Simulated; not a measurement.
# Se on the C site in SiC: how the atoms around it move

Se on the C site in SiC, a crystal with space group P6₃mc: neutral, in a supercell of 108 atoms. The atoms were relaxed with r²SCAN.

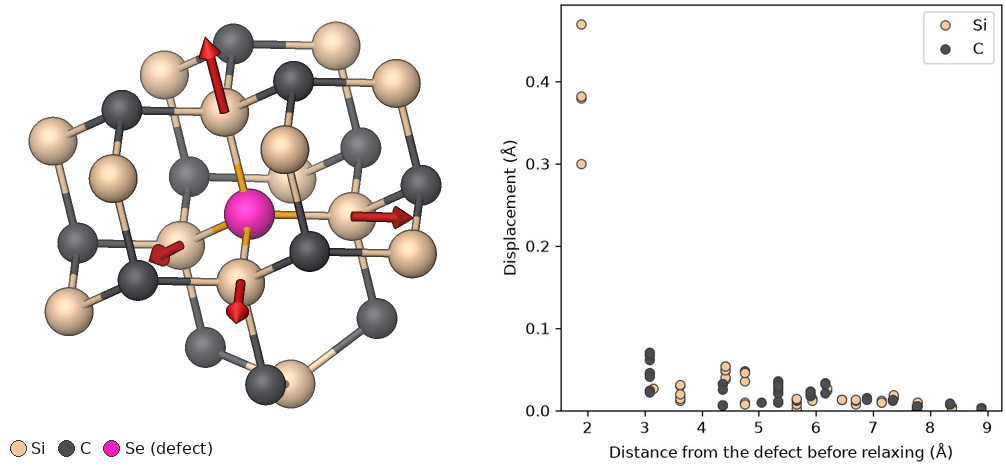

Left: the surroundings of the defect before relaxing, with arrows 3 times as long as the displacements. Right: how far each other atom moves.

The nearest neighbours of the Se atom are four Si. Their distance from it grows from 1.89 to 2.27 Å on average. They don't all do so alike: afterwards they lie between 2.24 and 2.31 Å away. The largest displacement of another atom is 0.47 Å; beyond 4.6 Å, half the shortest distance between a defect and its periodic image, no atom moves by more than 0.05 Å.

Measured cost: 4.8 min on 4 threads of Intel Xeon Platinum 8259CL at 2.50GHz (Skylake/Cascade Lake), shared host (relaxation of atoms, r2SCAN, Si54C53Se, 108 atoms, k-mesh 1×1×1, cutoff 500 eV).
